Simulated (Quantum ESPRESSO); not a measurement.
# CdS (Greenockite): band edges against volume

How do the gap and the masses of CdS (Greenockite) follow its volume? The cell was relaxed beforehand at this level; its volume lies 1.4 % under that of the starting entry.

Calculated with Quantum ESPRESSO 7.5; DFT PBEsol, scalar-relativistic, plane waves, GBRV ultrasoft pseudopotentials.

The database entry behind the starting cell differs from later determinations by our own check (about 0.35 % long), so it need not match the best structure at ambient conditions.

**1. The starting structure**

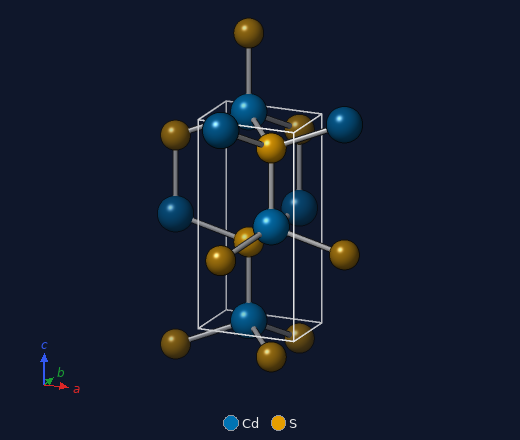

Start, viewed slightly off an axis; cadmium blue, sulfur orange. Some periodic images of atoms are drawn too.

**2. Ground state**

The ground state of the cell from which the strained cells are made.

Input file scf.in:

```
&control
   calculation = 'scf'
   prefix = 'x'
   outdir = './tmp'
   pseudo_dir = './pseudo'
   tprnfor = .true.
   tstress = .true.
/
&system
   ibrav = 0
   nat = 4
   ntyp = 2
   ecutwfc = 40.0
   ecutrho = 240.0
   occupations = 'fixed'
   nbnd = 20
/
&electrons
   conv_thr = 1.0d-12
   mixing_beta = 0.7
   electron_maxstep = 100
/
ATOMIC_SPECIES
 Cd    112.4140  Cd.upf
 S      32.0600  S.upf
CELL_PARAMETERS angstrom
     4.128092687    0.000000000    0.000000000
    -2.064046343    3.575033136    0.000000000
     0.000000000    0.000000000    6.714046679
ATOMIC_POSITIONS crystal
 Cd     0.333333333   0.666666667  -0.000788717
 Cd     0.666666667   0.333333333   0.499211283
 S      0.333333333   0.666666667   0.375788717
 S      0.666666667   0.333333333   0.875788717
K_POINTS automatic
 6 6 4 0 0 0
```

On the command line:

```sh
> OMP_NUM_THREADS=1 mpirun -n 4 pw.x -nk 4 -in scf.in > scf.out
```

Log:

```text
Program PWSCF v.7.5

     This program is part of the open-source Quantum ESPRESSO suite
     for quantum simulation of materials; please cite
         "P. Giannozzi et al., J. Phys.:Condens. Matter 21 395502 (2009);
         "P. Giannozzi et al., J. Phys.:Condens. Matter 29 465901 (2017);
         "P. Giannozzi et al., J. Chem. Phys. 152 154105 (2020);
     in publications or presentations arising from this work. More details at

     Message from routine setup:
[...]
Computing stress (Cartesian axis) and pressure

     negative rho (up, down):  4.241E-02 0.000E+00
          total   stress  (Ry/bohr**3)                   (kbar)     P=       -0.34
  -0.00000258   0.00000000   0.00000000           -0.38        0.00        0.00
   0.00000000  -0.00000258   0.00000000            0.00       -0.38        0.00
   0.00000000   0.00000000  -0.00000182            0.00        0.00       -0.27

     Writing all to output data dir ./tmp/x.save/ :
     XML data file, charge density, pseudopotentials, collected wavefunctions

   JOB DONE.
[key lines of the parts left out:]
!    total energy              =    -277.17366775 Ry
convergence has been achieved in  13 iterations
```

Run time: 21 s. Hardware: 4 MPI ranks of Arm Neoverse N1, shared host; peak memory 0.1 GiB; 82 s of CPU time.

This step gave:

| Property | Result |
| --- | --- |
| free energy | -3771.1399 eV |
| energy per atom | -942.7850 eV |
| volume per atom | 24.77 Å³ |
| pressure | -0.03433 GPa |
| gap on the ground-state mesh | 1.056 eV |

At this level the gap is 1.06 eV on the k-mesh of the self-consistent run, which can miss the band edges.

**3. Cell, V/V0 = 1**

The geometry is relaxed under the constraints or the target pressure that the input names.

The unstrained member of the series.

relax.in, as its differences from scf.in of step 2:

```diff
@@ -1,3 +1,3 @@
 &control
-   calculation = 'scf'
+   calculation = 'vc-relax'
    prefix = 'x'
@@ -7,2 +7,5 @@
    tstress = .true.
+   forc_conv_thr = 1.5d-04
+   etot_conv_thr = 1.0d-06
+   nstep = 40
 /
@@ -14,9 +17,16 @@
    ecutrho = 240.0
-   occupations = 'fixed'
-   nbnd = 20
+   occupations = 'smearing'
+   smearing = 'gaussian'
+   degauss = 0.001
 /
 &electrons
-   conv_thr = 1.0d-12
+   conv_thr = 1.0d-10
    mixing_beta = 0.7
    electron_maxstep = 100
+/
+&ions
+/
+&cell
+   press_conv_thr = 0.1
+   cell_dofree = 'shape'
 /
```

On the command line:

```sh
> OMP_NUM_THREADS=1 mpirun -n 4 pw.x -nk 4 -in relax.in > relax.out
```

Log:

```text
[banner, memory and clock lines left out]
Program PWSCF v.7.5

     Message from routine setup:
     using ibrav=0 with symmetry is DISCOURAGED, use correct ibrav instead

     G-vector sticks info

     bravais-lattice index     =            0
     lattice parameter (alat)  =       7.8010  a.u.
     unit-cell volume          =     668.6679 (a.u.)^3
     number of atoms/cell      =            4
     number of atomic types    =            2
[...]
Total force =     0.000030     Total SCF correction =     0.000001

     Computing stress (Cartesian axis) and pressure

     negative rho (up, down):  4.241E-02 0.000E+00
          total   stress  (Ry/bohr**3)                   (kbar)     P=       -0.33
[...]
0.00000000  -0.00000251  -0.00000000            0.00       -0.37       -0.00
   0.00000000   0.00000000  -0.00000175            0.00        0.00       -0.26

     XML data file, charge density, pseudopotentials, collected wavefunctions
[key lines of the parts left out:]
!    total energy              =    -277.17366773 Ry
the Fermi energy is     5.9291 ev
convergence has been achieved in  12 iterations
```

It took 42 s on 4 MPI ranks; peak memory 0.11 GiB; 2.8 min of CPU time.

Little changed from the start: no atom moved by 0.005 Å and no cell edge by 0.1 %.

The pressure is -0.03 GPa.

**4. Band edges, V/V0 = 1**

The curvature is taken from levels at small steps around each extremum, in 13 directions and at two step lengths.

Input file bands.in:

```
&control
  verbosity = 'high'
   calculation = 'bands'
   prefix = 'x'
   outdir = './tmp'
   pseudo_dir = './pseudo'
/
&system
  nbnd = 28
   ibrav = 0
   nat = 4
   ntyp = 2
   ecutwfc = 40.0
   ecutrho = 240.0
   occupations = 'smearing'
   smearing = 'gaussian'
   degauss = 0.001
/
&electrons
  diago_full_acc = .true.
  diago_thr_init = 1.0d-9
   conv_thr = 1.0d-10
   mixing_beta = 0.7
   electron_maxstep = 100
/
ATOMIC_SPECIES
 Cd    112.4140  Cd.upf
 S      32.0600  S.upf
CELL_PARAMETERS angstrom
     4.128092687    0.000000000    0.000000000
    -2.064046343    3.575033136    0.000000000
     0.000000000    0.000000000    6.714046679
ATOMIC_POSITIONS crystal
 Cd     0.333333333   0.666666667  -0.000788717
 Cd     0.666666667   0.333333333   0.499211283
 S      0.333333333   0.666666667   0.375788717
 S      0.666666667   0.333333333   0.875788717
K_POINTS crystal
 106
   0.000000000  0.000000000  0.000000000 1
   0.005256051 -0.002628025  0.000000000 1
   0.000000000  0.004551874  0.000000000 1
   0.000000000  0.000000000  0.008548590 1
   0.003716589  0.001360366  0.000000000 1
   0.003716589 -0.005076955  0.000000000 1
   0.003716589 -0.001858295  0.006044766 1
   0.003716589 -0.001858295 -0.006044766 1
      [... 98 more points cut here ...]
```

On the command line:

```sh
> OMP_NUM_THREADS=1 mpirun -n 4 pw.x -nk 4 -in bands.in > bands.out
```

Log:

```text
[banner, memory and clock lines left out]
Program PWSCF v.7.5

     Atomic positions and unit cell read from directory:
     ./tmp/x.save/

     Message from routine setup:
     using ibrav=0 with symmetry is DISCOURAGED, use correct ibrav instead

     G-vector sticks info

     bravais-lattice index     =            0
     lattice parameter (alat)  =       7.8010  a.u.
     unit-cell volume          =     668.6679 (a.u.)^3
     number of atoms/cell      =            4
     number of atomic types    =            2
     number of electrons       =        36.00
[...]
12.9877  13.0930  15.3234  15.3258

          k = 0.0000 0.0053 0.0000 (  2861 PWs)   bands (ev):

[...]
12.9877  13.0930  15.3234  15.3258

          k = 0.0000 0.0000 0.0053 (  2863 PWs)   bands (ev):

[...]
12.9869  13.0922  15.3269  15.3269

     [... levels at further points cut ...]
          k = 0.0114-0.0114-0.0114 (  2854 PWs)   bands (ev):

[...]
-1.7305  -1.6353  -1.6349  -1.2917   1.0499   4.7446   4.7515   5.4765
     5.5249   5.5391   6.6265   8.1974  11.8624  11.8750  12.1679  12.9773
    12.9897  13.0885  15.3023  15.3241

     XML data file, pseudopotentials, collected wavefunctions
```

The job ended after 53 s (4 MPI ranks; peak memory 0.09 GiB; 3.6 min of CPU time).

Principal masses from central differences at 0.008 and 0.03 1/Å; none where several bands meet, where no mass tensor could be fitted or where the gap at the point is too small for a parabola; 0.04 and 0.08 1/Å away from Γ, extrapolated to zero step, since the plane-wave count jumps with k. Band extrema:

```
      band  point  k1  k2  k3  valleys in the zone  degeneracy  E - E_VBM (eV)  direct gap there (eV)  m1 (m_e)  m2 (m_e)  m3 (m_e)  DOS mass of one valley (m_e)  conductivity mass (m_e)  non-parabolicity (1/eV)
conduction      Γ   0   0   0                    1           1           1.056                  1.056     0.111     0.118     0.118                         0.116                    0.116                     0.89
   valence      Γ   0   0   0                    1           2               0                  1.056         -         -         -                             -                        -                        -
```

The gap is 1.056 eV.

**5. Cell, V/V0 = 0.98**

The volume is imposed; shape and ions relax where symmetry leaves them free.

The cell differs from the one that the last finished run ended in (a 4.128 → 4.100 Å, b 4.128 → 4.100 Å, c 6.714 → 6.669 Å).

relax.in, as its differences from that of step 3:

```diff
@@ -36,5 +36,5 @@
 CELL_PARAMETERS angstrom
-     4.128092687    0.000000000    0.000000000
-    -2.064046343    3.575033136    0.000000000
-     0.000000000    0.000000000    6.714046679
+     4.100386532    0.000000000    0.000000000
+    -2.050193266    3.551038902    0.000000000
+     0.000000000    0.000000000    6.668984605
 ATOMIC_POSITIONS crystal
```

On the command line:

```sh
> OMP_NUM_THREADS=1 mpirun -n 4 pw.x -nk 4 -in relax.in > relax.out
```

Log:

```text
[banner, memory and clock lines left out]
Program PWSCF v.7.5

     Message from routine setup:
     using ibrav=0 with symmetry is DISCOURAGED, use correct ibrav instead

     G-vector sticks info

     bravais-lattice index     =            0
     lattice parameter (alat)  =       7.7486  a.u.
     unit-cell volume          =     655.2945 (a.u.)^3
     number of atoms/cell      =            4
     number of atomic types    =            2
[...]
Total force =     0.000078     Total SCF correction =     0.000000

     Computing stress (Cartesian axis) and pressure

     negative rho (up, down):  4.227E-02 0.000E+00
          total   stress  (Ry/bohr**3)                   (kbar)     P=       12.67
[...]
0.00000000   0.00008587   0.00000000            0.00       12.63        0.00
   0.00000000   0.00000000   0.00008668            0.00        0.00       12.75

     XML data file, charge density, pseudopotentials, collected wavefunctions
[key lines of the parts left out:]
!    total energy              =    -277.17291669 Ry
the Fermi energy is     6.7911 ev
convergence has been achieved in  13 iterations
```

Elapsed: 46 s, on 4 MPI ranks; peak memory 0.13 GiB; 3.1 min of CPU time.

Little changed from the start: no atom moved by 0.005 Å and no cell edge by 0.1 %.

The pressure is 1.27 GPa.

**6. Band edges, V/V0 = 0.98**

Input file bands.in:

```
&control
  verbosity = 'high'
   calculation = 'bands'
   prefix = 'x'
   outdir = './tmp'
   pseudo_dir = './pseudo'
/
&system
  nbnd = 28
   ibrav = 0
   nat = 4
   ntyp = 2
   ecutwfc = 40.0
   ecutrho = 240.0
   occupations = 'smearing'
   smearing = 'gaussian'
   degauss = 0.001
/
&electrons
  diago_full_acc = .true.
  diago_thr_init = 1.0d-9
   conv_thr = 1.0d-10
   mixing_beta = 0.7
   electron_maxstep = 100
/
ATOMIC_SPECIES
 Cd    112.4140  Cd.upf
 S      32.0600  S.upf
CELL_PARAMETERS angstrom
     4.100386532    0.000000000    0.000000000
    -2.050193266    3.551038902    0.000000000
     0.000000000    0.000000000    6.668984605
ATOMIC_POSITIONS crystal
 Cd     0.333333333   0.666666667  -0.000788717
 Cd     0.666666667   0.333333333   0.499211283
 S      0.333333333   0.666666667   0.375788717
 S      0.666666667   0.333333333   0.875788717
K_POINTS crystal
 106
   0.000000000  0.000000000  0.000000000 1
   0.005220774 -0.002610387  0.000000000 1
   0.000000000  0.004521323  0.000000000 1
   0.000000000  0.000000000  0.008491215 1
   0.003691645  0.001351236  0.000000000 1
   0.003691645 -0.005042881  0.000000000 1
   0.003691645 -0.001845822  0.006004196 1
   0.003691645 -0.001845822 -0.006004196 1
      [... 98 more points cut here ...]
```

On the command line:

```sh
> OMP_NUM_THREADS=1 mpirun -n 4 pw.x -nk 4 -in bands.in > bands.out
```

Log:

```text
[banner, memory and clock lines left out]
Program PWSCF v.7.5

     Atomic positions and unit cell read from directory:
     ./tmp/x.save/

     Message from routine setup:
     using ibrav=0 with symmetry is DISCOURAGED, use correct ibrav instead

     G-vector sticks info

     bravais-lattice index     =            0
     lattice parameter (alat)  =       7.7486  a.u.
     unit-cell volume          =     655.2945 (a.u.)^3
     number of atoms/cell      =            4
     number of atomic types    =            2
     number of electrons       =        36.00
[...]
13.2636  13.4233  15.5991  15.6015

          k = 0.0000 0.0052 0.0000 (  2803 PWs)   bands (ev):

[...]
13.2636  13.4233  15.5991  15.6015

          k = 0.0000 0.0000 0.0052 (  2803 PWs)   bands (ev):

[...]
13.2627  13.4227  15.6026  15.6026

     [... levels at further points cut ...]
          k = 0.0113-0.0113-0.0113 (  2794 PWs)   bands (ev):

[...]
-1.5204  -1.4192  -1.4187  -1.0601   1.1867   4.9789   4.9858   5.7377
     5.7893   5.8035   6.9329   8.4841  12.1196  12.1323  12.4258  13.2538
    13.2656  13.4182  15.5783  15.5997

     XML data file, pseudopotentials, collected wavefunctions
```

It took 48 s on 4 MPI ranks; peak memory 0.13 GiB; 3.2 min of CPU time.

Principal masses from central differences at 0.008 and 0.03 1/Å; none where several bands meet, where no mass tensor could be fitted or where the gap at the point is too small for a parabola; 0.04 and 0.08 1/Å away from Γ, extrapolated to zero step, since the plane-wave count jumps with k. Band extrema:

```
      band  point  k1  k2  k3  valleys in the zone  degeneracy  E - E_VBM (eV)  direct gap there (eV)  m1 (m_e)  m2 (m_e)  m3 (m_e)  DOS mass of one valley (m_e)  conductivity mass (m_e)  non-parabolicity (1/eV)
conduction      Γ   0   0   0                    1           1           1.099                  1.099     0.114     0.121     0.121                         0.119                    0.119                     0.86
   valence      Γ   0   0   0                    1           2               0                  1.099         -         -         -                             -                        -                        -
```

The gap is 1.099 eV, +43 meV against the first member of the series.

**7. Cell, V/V0 = 1.02**

The cell differs from the one that the last finished run ended in (a 4.100 → 4.155 Å, b 4.100 → 4.155 Å, c 6.669 → 6.759 Å).

relax.in, as its differences from that of step 5:

```diff
@@ -36,5 +36,5 @@
 CELL_PARAMETERS angstrom
-     4.100386532    0.000000000    0.000000000
-    -2.050193266    3.551038902    0.000000000
-     0.000000000    0.000000000    6.668984605
+     4.155431846    0.000000000    0.000000000
+    -2.077715923    3.598709542    0.000000000
+     0.000000000    0.000000000    6.758511860
 ATOMIC_POSITIONS crystal
```

On the command line:

```sh
> OMP_NUM_THREADS=1 mpirun -n 4 pw.x -nk 4 -in relax.in > relax.out
```

Log:

```text
[banner, memory and clock lines left out]
Program PWSCF v.7.5

     Message from routine setup:
     using ibrav=0 with symmetry is DISCOURAGED, use correct ibrav instead

     G-vector sticks info

     bravais-lattice index     =            0
     lattice parameter (alat)  =       7.8526  a.u.
     unit-cell volume          =     682.0412 (a.u.)^3
     number of atoms/cell      =            4
     number of atomic types    =            2
[...]
Total force =     0.000124     Total SCF correction =     0.000001

     Computing stress (Cartesian axis) and pressure

     negative rho (up, down):  4.253E-02 0.000E+00
          total   stress  (Ry/bohr**3)                   (kbar)     P=      -12.02
[...]
0.00000000  -0.00008193   0.00000000            0.00      -12.05        0.00
   0.00000000   0.00000000  -0.00008124            0.00        0.00      -11.95

     XML data file, charge density, pseudopotentials, collected wavefunctions
[key lines of the parts left out:]
!    total energy              =    -277.17328199 Ry
the Fermi energy is     5.6978 ev
convergence has been achieved in  11 iterations
```

Elapsed: 39 s, on 4 MPI ranks; peak memory 0.13 GiB.

Little changed from the start: no atom moved by 0.005 Å and no cell edge by 0.1 %.

The pressure is -1.20 GPa.

**8. Band edges, V/V0 = 1.02**

Input file bands.in:

```
&control
  verbosity = 'high'
   calculation = 'bands'
   prefix = 'x'
   outdir = './tmp'
   pseudo_dir = './pseudo'
/
&system
  nbnd = 28
   ibrav = 0
   nat = 4
   ntyp = 2
   ecutwfc = 40.0
   ecutrho = 240.0
   occupations = 'smearing'
   smearing = 'gaussian'
   degauss = 0.001
/
&electrons
  diago_full_acc = .true.
  diago_thr_init = 1.0d-9
   conv_thr = 1.0d-10
   mixing_beta = 0.7
   electron_maxstep = 100
/
ATOMIC_SPECIES
 Cd    112.4140  Cd.upf
 S      32.0600  S.upf
CELL_PARAMETERS angstrom
     4.155431846    0.000000000    0.000000000
    -2.077715923    3.598709542    0.000000000
     0.000000000    0.000000000    6.758511860
ATOMIC_POSITIONS crystal
 Cd     0.333333333   0.666666667  -0.000788717
 Cd     0.666666667   0.333333333   0.499211283
 S      0.333333333   0.666666667   0.375788717
 S      0.666666667   0.333333333   0.875788717
K_POINTS crystal
 106
   0.000000000  0.000000000  0.000000000 1
   0.005290860 -0.002645430  0.000000000 1
   0.000000000  0.004582019  0.000000000 1
   0.000000000  0.000000000  0.008605205 1
   0.003741203  0.001369375  0.000000000 1
   0.003741203 -0.005110578  0.000000000 1
   0.003741203 -0.001870602  0.006084799 1
   0.003741203 -0.001870602 -0.006084799 1
      [... 98 more points cut here ...]
```

On the command line:

```sh
> OMP_NUM_THREADS=1 mpirun -n 4 pw.x -nk 4 -in bands.in > bands.out
```

Log:

```text
[banner, memory and clock lines left out]
Program PWSCF v.7.5

     Atomic positions and unit cell read from directory:
     ./tmp/x.save/

     Message from routine setup:
     using ibrav=0 with symmetry is DISCOURAGED, use correct ibrav instead

     G-vector sticks info

     bravais-lattice index     =            0
     lattice parameter (alat)  =       7.8526  a.u.
     unit-cell volume          =     682.0412 (a.u.)^3
     number of atoms/cell      =            4
     number of atomic types    =            2
     number of electrons       =        36.00
[...]
12.7217  12.7746  15.0583  15.0608

          k = 0.0000 0.0053 0.0000 (  2875 PWs)   bands (ev):

[...]
12.7217  12.7746  15.0583  15.0608

          k = 0.0000 0.0000 0.0053 (  2875 PWs)   bands (ev):

[...]
12.7208  12.7737  15.0619  15.0619

     [... levels at further points cut ...]
          k = 0.0115-0.0115-0.0115 (  2875 PWs)   bands (ev):

[...]
-1.9343  -1.8446  -1.8442  -1.5159   0.9189   4.5206   4.5274   5.2267
     5.2724   5.2865   6.3321   7.9215  11.6147  11.6272  11.9193  12.7095
    12.7237  12.7719  15.0370  15.0590

     XML data file, pseudopotentials, collected wavefunctions
```

Elapsed: 50 s, on 4 MPI ranks; peak memory 0.13 GiB; 3.3 min of CPU time.

Principal masses from central differences at 0.008 and 0.03 1/Å; none where several bands meet, where no mass tensor could be fitted or where the gap at the point is too small for a parabola; 0.04 and 0.08 1/Å away from Γ, extrapolated to zero step, since the plane-wave count jumps with k. Band extrema:

```
      band  point  k1  k2  k3  valleys in the zone  degeneracy  E - E_VBM (eV)  direct gap there (eV)  m1 (m_e)  m2 (m_e)  m3 (m_e)  DOS mass of one valley (m_e)  conductivity mass (m_e)  non-parabolicity (1/eV)
conduction      Γ   0   0   0                    1           1           1.014                  1.014     0.108     0.115     0.115                         0.113                    0.112                     0.92
   valence      Γ   0   0   0                    1           2               0                  1.014         -         -         -                             -                        -                        -
```

The gap is 1.014 eV, -42 meV against the first member of the series.

(Continued in part 2 of 3.)

[Launcher and loader lines and one remark on files are left out of these logs.]

[Logs are printed without paths, hosts, clocks, repeated set-up lines and the standing remarks that a program may print on its own settings, such as how far it seeks lower states.]

[Hosts, paths, dates, database ids (printed as entryN), source tags and the programs' standing remarks are cut or masked in the printed files.]
